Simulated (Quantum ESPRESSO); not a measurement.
# A series of single points on YCrO4

System: YCrO4 (12 atoms in the cell).
Method: Kohn-Sham DFT of a periodic cell, LDA, GBRV 1.5 LDA, spin-polarised (Quantum ESPRESSO 7.5).

The 7 runs differ only in the geometry, by an even scaling of the cell at fixed fractional positions. The structure derives from an entry of the Crystallography Open Database.

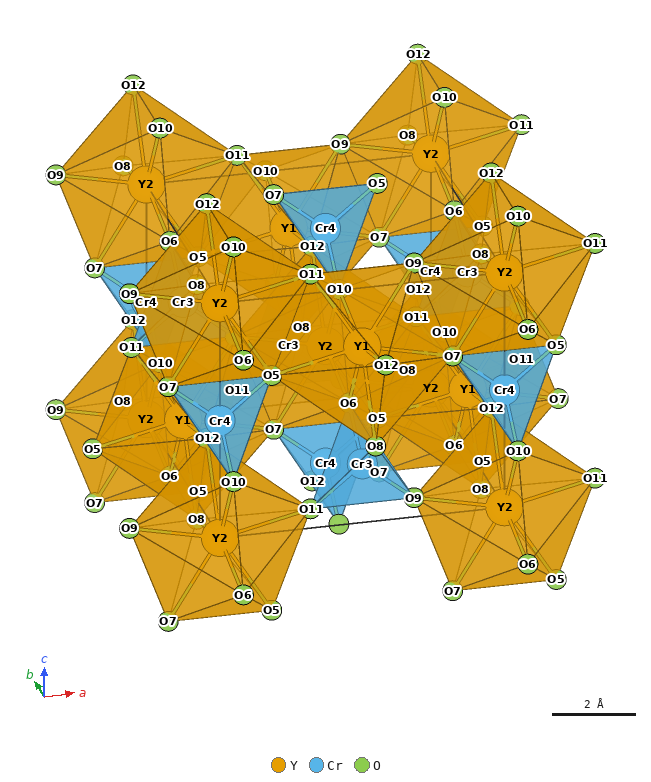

Figure 1. The structure of run 4 (polyhedral view of the cell 2 times as large as that of the calculation, set on its symmetry axes, seen at an oblique angle; polyhedra are completed across the faces of the cell; atoms are numbered from 1 in the order of the input). An atom can appear more than once, as a periodic image.

## Input of run 4
```
&CONTROL
  calculation = 'scf'
  prefix = 'pwscf'
  outdir = './tmp'
  pseudo_dir = './pseudo'
  tstress = .true.
  disk_io = 'nowf'
/
&SYSTEM
  ibrav = 0
  nat = 12
  ntyp = 3
  ecutwfc = 45
  ecutrho = 360
  nbnd = 66
  occupations = 'smearing'
  smearing = 'fd'
  degauss = 0.00367493
  nspin = 2
  starting_magnetization(1) = 0
  starting_magnetization(2) = 0.2143
  starting_magnetization(3) = 0
/
&ELECTRONS
  conv_thr = 2.4d-09
  electron_maxstep = 120
  mixing_beta = 0.3
/
ATOMIC_SPECIES
Y     88.9058 y_lda_v1.4.uspp.F.UPF
Cr    51.9961 cr_lda_v1.5.uspp.F.UPF
O     15.9990 o_lda_v1.2.uspp.F.UPF
CELL_PARAMETERS angstrom
  -3.5560000000    3.5560000000    3.1255000000
   3.5560000000   -3.5560000000    3.1255000000
   3.5560000000    3.5560000000   -3.1255000000
ATOMIC_POSITIONS crystal
Y      0.7500000000    0.2500000000    0.5000000000
Y      0.0000000000    0.0000000000    0.0000000000
Cr     0.2500000000    0.7500000000    0.5000000000
Cr     0.5000000000    0.5000000000    0.0000000000
O      0.6680000000    0.8500000000    0.1820000000
O      0.6000000000    0.9180000000    0.6820000000
O      0.6680000000    0.4860000000    0.8180000000
O      0.2360000000    0.9180000000    0.3180000000
O      0.0820000000    0.7640000000    0.6820000000
O      0.1500000000    0.3320000000    0.8180000000
O      0.0820000000    0.4000000000    0.3180000000
O      0.5140000000    0.3320000000    0.1820000000
K_POINTS automatic
3 3 3 0 0 0
```

Command:
```bash
OMP_NUM_THREADS=1 mpirun -n 2 pw.x -nk 2 -in pw.in > pw.out
```

Run 5 differs from it as follows:
```diff
-  -3.5560000000    3.5560000000    3.1255000000
-   3.5560000000   -3.5560000000    3.1255000000
-   3.5560000000    3.5560000000   -3.1255000000
+  -3.5795503552    3.5795503552    3.1461992787
+   3.5795503552   -3.5795503552    3.1461992787
+   3.5795503552    3.5795503552   -3.1461992787
```

## Results, with one run withheld

| run | volume per atom (Å³) | free energy per atom, from the lowest run given (meV) | pressure (GPa) |
| --- | --- | --- | --- |
| 1 | 12.384 | 16.42 | 9.21 |
| 2 | 12.647 | 4.69 | 4.71 |
| 3 | 12.911 | 0.00 | 0.69 |
| 4 | 13.174 | 1.63 | −2.96 |
| 5 | 13.438 | ? | ? |
| 6 | 13.701 | 21.38 | −9.16 |
| 7 | 13.965 | 38.43 | −11.80 |

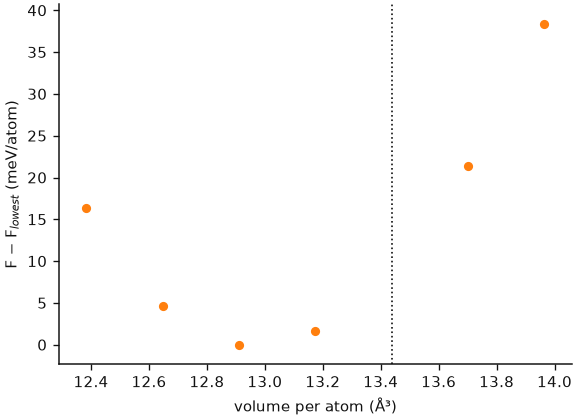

Figure 2. Free energy per atom of the runs given; the dotted line marks run 5.

Fit the runs given and predict run 5.

A cubic polynomial in V^(−2/3) (the Birch–Murnaghan form), fitted to the 6 runs given, misses them by at most 0.01 meV per atom. With x = V^(−2/3) − 0.17985 Å⁻², it reads F = 0.70062 − 1329.4 x + 5.1107e+05 x² + 4.3967e+05 x³ (meV per atom). At run 5 it gives 8.97 meV per atom, and the run itself gives 8.95. The slope of the fit gives a pressure −dF/dV of −6.07 GPa there, and the run prints −6.23 GPa. The two needn't agree exactly: the fit is approximate, and the printed stress is taken on a finite basis. The fit has its minimum at 12.970 Å³ per atom, where V d²F/dV² gives 185 GPa. Cell shape and fractional positions are held, so this is the stiffness under even scaling; the relaxed bulk modulus wasn't computed.

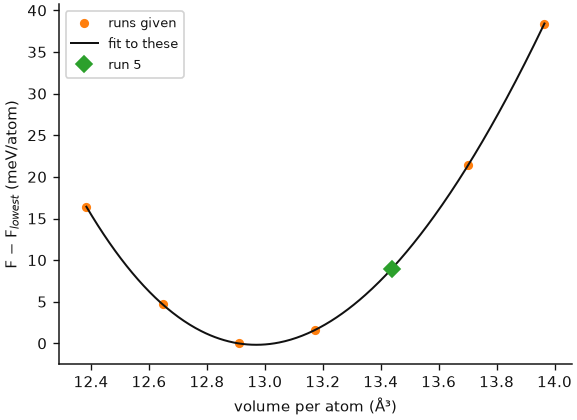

Figure 3. The fit and the withheld run.

## Some lines of the output (run 5)
```
[...]
     total energy              =    -796.06927616 Ry
     total energy              =    -796.06980468 Ry
     total energy              =    -796.06984780 Ry
     total energy              =    -796.06994933 Ry
     total energy              =    -796.06995685 Ry
     total energy              =    -796.06996084 Ry
     total energy              =    -796.06996111 Ry
     total energy              =    -796.06996127 Ry
     total energy              =    -796.06996128 Ry
     the Fermi energy is     8.5509 ev
!    total energy              =    -796.06996128 Ry
     The total energy is F=E-TS. E is the sum of the following terms:
     Computing stress (Cartesian axis) and pressure
          total   stress  (Ry/bohr**3)                   (kbar)     P=      -62.26
```

Notes on the run: negative rho. Points of doubt noted for this run: coarse mesh.

Run times: 7 timed runs behind this (LDA single point; inputs of 12 atoms) needed 77 s to 1.8 min of wall time each (median 83 s), on 2 MPI ranks of Arm Neoverse V2. The hosts were shared with other jobs.
